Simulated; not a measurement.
# CH₅O₃Sc: reading failed and doubtful runs

Aim: try 3 inputs for CH₅O₃Sc as typed, read how each ends, and find what has to change.

Computed with an electronic-structure code, Gaussian basis. Level: the settings change from run to run.

### 1 The molecule

The geometry comes from an earlier relaxation with PBE0-D4 in a triple-zeta def2 set; it is a stationary point, not always the lowest conformer.

SMILES `C[O][Sc]([OH])[OH]`, 10 atoms, charge 0, spin multiplicity 1.

Atoms are counted from 1 here; the program's logs count them from 0.

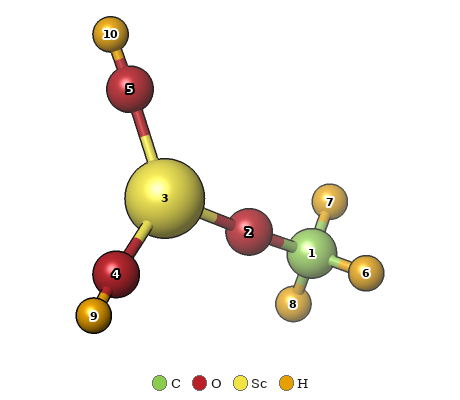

The structure; carbon green, oxygen red, scandium yellow, hydrogen amber; atoms are numbered from 1 in the order of the file.

### 2 Try 1

in.yaml

```yaml
crystal:
  periodic: [false, false, false]
  atoms:
    - {symbol: C, position_ang: [-0.233545, -1.705069, -1.099537]}
    - {symbol: O, position_ang: [-0.082477, -0.586945, -0.375412]}
    - {symbol: Sc, position_ang: [0.157412, 0.973472, 0.633339]}
    - {symbol: O, position_ang: [-1.064477, 1.321402, 1.980535]}
    - {symbol: O, position_ang: [1.524204, 2.111029, 0.168462]}
    - {symbol: h, position_ang: [-0.089491, -2.720281, -0.528551]}
    - {symbol: H, position_ang: [0.441678, -1.778368, -1.898210]}
    - {symbol: H, position_ang: [-1.277645, -1.807897, -1.624095]}
    - {symbol: H, position_ang: [-1.659995, 1.486465, 2.741914]}
    - {symbol: H, position_ang: [2.239733, 2.719301, 0.022978]}
basis:
  gaussian: {orbitals: STO-3G}
total_charge: 1
magnetization: {spin_polarized: true, initial_magnetization: 1}
hamiltonian: {xc: {name: SVWN5}, pseudopotentials: {relativity: scalar}}
accuracy: high
```

Command:

```console
dft run in.yaml --threads 4 --pin off --events-out ev --progress --plain --max-ram 10444MiB
```

The log of the run:

```text
Error: YAML parse error: error: line 9 column 16: `h` is not an element symbol (H … Og, case-exact)
  --> <input>:9:16
   |
 7 |     - {symbol: O, position_ang: [-1.064477, 1.321402, 1.980535]}
 8 |     - {symbol: O, position_ang: [1.524204, 2.111029, 0.168462]}
 9 |     - {symbol: h, position_ang: [-0.089491, -2.720281, -0.528551]}
   |                ^ `h` is not an element symbol (H … Og, case-exact)
10 |     - {symbol: H, position_ang: [0.441678, -1.778368, -1.898210]}
11 |     - {symbol: H, position_ang: [-1.277645, -1.807897, -1.624095]}
   |
```

Wall time 0.05 s (4 threads of Arm Neoverse V1, shared host).

**Diagnosis.** The program refused the input. An element symbol is wrong. It also asks for charge 1 and multiplicity 2, another species or state than the molecule above. Its coordinates are also moved off the relaxed structure. Fix: correct the symbol, and set charge and spin to those of the species named.

### 3 Try 2

in.yaml

```yaml
crystal:
  periodic: [true, true, true]
  atoms:
    - {symbol: C, position_ang: [-0.244766, -1.753348, -1.135573]}
    - {symbol: O, position_ang: [-0.111335, -0.610032, -0.368827]}
    - {symbol: Sc, position_ang: [0.129819, 0.952724, 0.620838]}
    - {symbol: O, position_ang: [-1.044867, 1.348204, 2.024742]}
    - {symbol: O, position_ang: [1.545244, 2.100991, 0.191058]}
    - {symbol: H, position_ang: [-0.109641, -2.655532, -0.525529]}
    - {symbol: H, position_ang: [0.496816, -1.781573, -1.944318]}
    - {symbol: H, position_ang: [-1.241347, -1.808936, -1.591789]}
    - {symbol: H, position_ang: [-1.671538, 1.497079, 2.725030]}
    - {symbol: H, position_ang: [2.251614, 2.710424, 0.004377]}
basis:
  gaussian: {orbitals: 6-31G}
total_charge: -1
magnetization: {spin_polarized: true, initial_magnetization: 1}
hamiltonian: {xc: {name: B2GP-PLYP}}
output: {forces: true}
```

Same command.

The log of the run:

```text
Error: YAML parse error: error: line 2 column 3: crystal: missing field `lattice` (a structure is typed as `lattice` and `atoms`, a molecule's as `atoms` in Å alone, or read from a run's directory, `checkpoint`)
 --> <input>:2:3
  |
1 | crystal:
2 |   periodic: [true, true, true]
  |   ^ crystal: missing field `lattice` (a structure is typed as `lattice` and `atoms`, a molecule's as `atoms` in Å alone, or read from a run's directory, `checkpoint`)
3 |   atoms:
4 |     - {symbol: C, position_ang: [-0.244766, -1.753348, -1.135573]}
  |
```

It took 0.05 s on 4 threads of Arm Neoverse V1, shared host.

Diagnosis: The program refused the input. The molecule is marked periodic without a cell. It also asks for charge -1 and multiplicity 2, another species or state than the molecule above. To mend it, set periodic to false, or give a lattice, and set charge and spin to those of the species named.

### 4 Try 3

in.yaml

```yaml
crystal:
  periodic: [false, false, false]
  atoms:
    - {symbol: C, position_ang: [-0.244766, -1.753348, -1.135573]}
    - {symbol: O, position_ang: [-0.111335, -0.610032, -0.368827]}
    - {symbol: Sc, position_ang: [0.129819, 0.952724, 0.620838]}
    - {symbol: O, position_ang: [-1.044867, 1.348204, 2.024742]}
    - {symbol: O, position_ang: [1.545244, 2.100991, 0.191058]}
    - {symbol: H, position_ang: [-0.109641, -2.655532, -0.525529]}
    - {symbol: H, position_ang: [0.496816, -1.781573, -1.944318]}
    - {symbol: H, position_ang: [-1.241347, -1.808936, -1.591789]}
    - {symbol: H, position_ang: [-1.671538, 1.497079, 2.725030]}
    - {symbol: H, position_ang: [2.251614, 2.710424, 0.004377]}
basis:
  gaussian: {orbitals: def2-SVP}
hamiltonian: {xc: {name: HF}}
correlation: {method: mp2, frozen_orbitals: {C: 0}}
accuracy: high
output: {forces: true}
```

Launched as before.

The log of the run:

```text
Functional definition: HF
  name "HF"
  cite "Fock, Z. Phys. 61, 126 (1930) doi:10.1007/BF01340294"
  parent pbe
  exchange = exact_x
  correlation = 0
Error: "frozen_orbitals" has no count for O
```

Wall time 0.05 s (4 threads of Arm Neoverse V1, shared host).

Diagnosis: The program refused the input. Frozen orbitals are typed for one element alone, and the program wants a count for each. To mend it, leave frozen_orbitals out, or give every element a count that its core really has.

### 5 How the tries ended

```csv
try,level,ended,cause,time
1,SVWN5/STO-3G,refused,an element symbol is wrong,0.05 s
2,B2GP-PLYP/6-31G,refused,the molecule is marked periodic without a cell,0.05 s
3,MP2/def2-SVP,refused,"frozen orbitals are typed for one element alone, and the program wants a count for each",0.05 s
```

**Reading.** 3 refused. A refusal costs next to no computing time.
